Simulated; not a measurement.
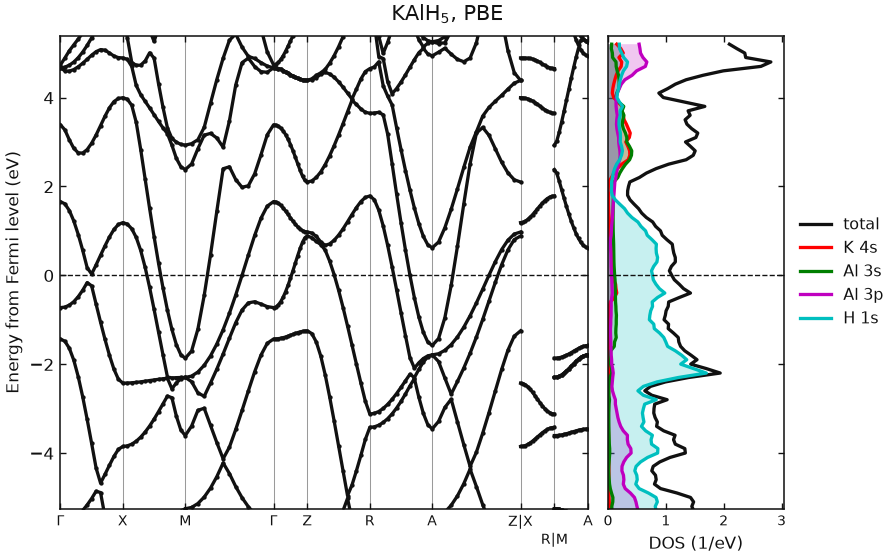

Band structure and density of states. Energies are counted from the Fermi level. The partial curves are projected on Löwdin-orthogonalised atomic shells; they sum to less than the total at higher energies, where shells without a projector contribute.

Input of the run:

```
crystal:
  lattice:
    - [3.2467938406, 0.0, 0.0]
    - [0.0, 3.2467938406, 0.0]
    - [0.0, 0.0, 5.9956211604]
  atoms:
    - { symbol: K, position: [0.0, 0.0, 0.5] }
    - { symbol: Al, position: [0.5, 0.5, 0.0] }
    - { symbol: H, position: [0.0, 0.5, 0.1772798514] }
    - { symbol: H, position: [0.0, 0.5, 0.8227201486] }
    - { symbol: H, position: [0.5, 0.0, 0.1772798514] }
    - { symbol: H, position: [0.5, 0.0, 0.8227201486] }
    - { symbol: H, position: [0.0, 0.0, 0.0] }
basis:
  ecutwfc: 420
kpoints:
  mp_grid: { grid: [12, 12, 6] }
  band_path:
    path:
      - [[0.0, 0.0, 0.0], [0.0, 0.5, 0.0], [0.5, 0.5, 0.0], [0.0, 0.0, 0.0], [0.0, 0.0, 0.5], [0.0, 0.5, 0.5], [0.5, 0.5, 0.5], [0.0, 0.0, 0.5]]
      - [[0.0, 0.5, 0.0], [0.0, 0.5, 0.5]]
      - [[0.5, 0.5, 0.0], [0.5, 0.5, 0.5]]
    npoints: 14
hamiltonian:
  xc: pbe
scf:
  occupations: { method: gaussian, width: 0.1 }
  n_extra_bands: 17
output:
  forces: true
  stress: true
  eigenvalues: true
  populations: true
  dos: { projected: true, de: 0.02, nscf_kmesh: { grid: [15, 15, 8] } }
  bader: true
  write_density: true
  write_potential: true
  elf: true
  volumetric_format: npy
```

Command:
```bash
dft run input.yaml --threads 1 --pin off --max-ram 2048MiB --backend cpu --events-out ev --progress --plain --runs-dir out
```

**Is there a gap at the Fermi level?**

A metal: 3 bands cross the Fermi level along this path.

**What is the density of states at the Fermi level?**

The density of states at the Fermi level is about 1.1 per eV and cell (mean within 0.25 eV), or 0.16 per atom.

**Which levels at A lie nearest to the Fermi level?**

At A the nearest levels lie 1.58 eV below and 0.62 eV above the Fermi level.

**Which states dominate at the Fermi level?**

By projected weight, the states within 0.3 eV of the Fermi level are H 1s (75 %).

The structure is an invented one, so it need not be a known or stable phase.

Time and hardware: the PBE single point behind this (7 atoms in its input) took 56 s of wall time on one thread of Arm Neoverse V1, with a peak memory of 0.43 GiB. The host was shared with other jobs. The program was a development build.
